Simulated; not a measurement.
# Electron–phonon coupling of ZrC on finer and finer meshes

ZrC (space group Fm3̄m, No. 225), with a = 4.709 Å. Computed with PBE. λ is the coupling constant of electrons and phonons, and the mesh of the coupling is the one on which the scattering of electrons was summed.

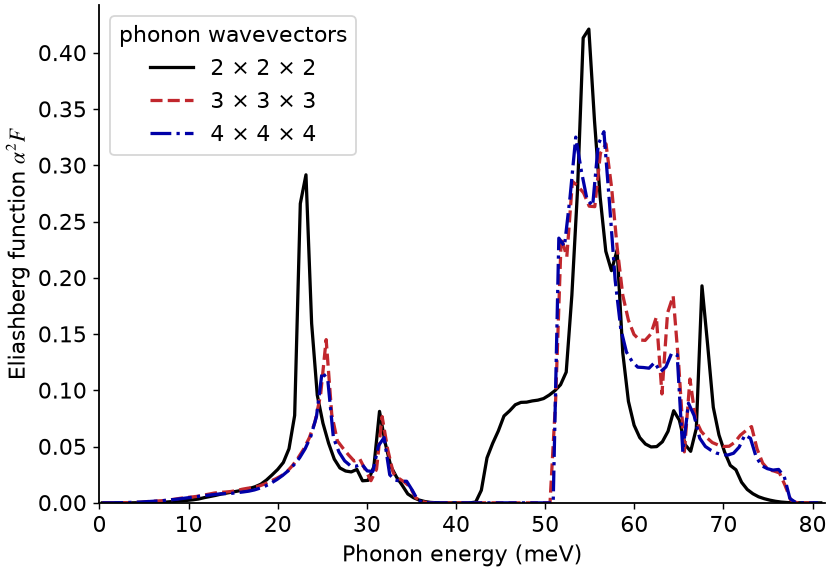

| phonon wavevectors | k-points | mesh of the coupling | λ | resistivity at 300 K (μΩ cm) |
| --- | --- | --- | --- | --- |
| 2 × 2 × 2 | 6 × 6 × 6 | 12 × 12 × 12 | 0.218 | 26.2 |
| 3 × 3 × 3 | 12 × 12 × 12 | 16 × 16 × 16 | 0.194 | 19.6 |
| 4 × 4 × 4 | 20 × 20 × 20 | 28 × 28 × 28 | 0.181 | 18.4 |

From the coarsest to the finest set of meshes λ goes from 0.218 to 0.181; the last step changes it by 6.5 %. The meshes of electrons and phonons grow together, so the change belongs to both. Halving the mesh of the coupling within the last run changes λ by 2 %, so it is settled no better than that. How far the last value still is from that of endlessly fine meshes can't be read off these runs.

Run times and hardware (DFPT phonons and electron-phonon coupling, PBE, ZrC, 2 atoms, cutoff 420 eV), all on 8 threads of Arm Neoverse V1, shared host:

| k-mesh | q-mesh | dense mesh | wall time |
| --- | --- | --- | --- |
| 6×6×6 | 2×2×2 | 12×12×12 | 9.9 s |
| 12×12×12 | 3×3×3 | 16×16×16 | 56 s |
| 20×20×20 | 4×4×4 | 28×28×28 | 6.6 min |
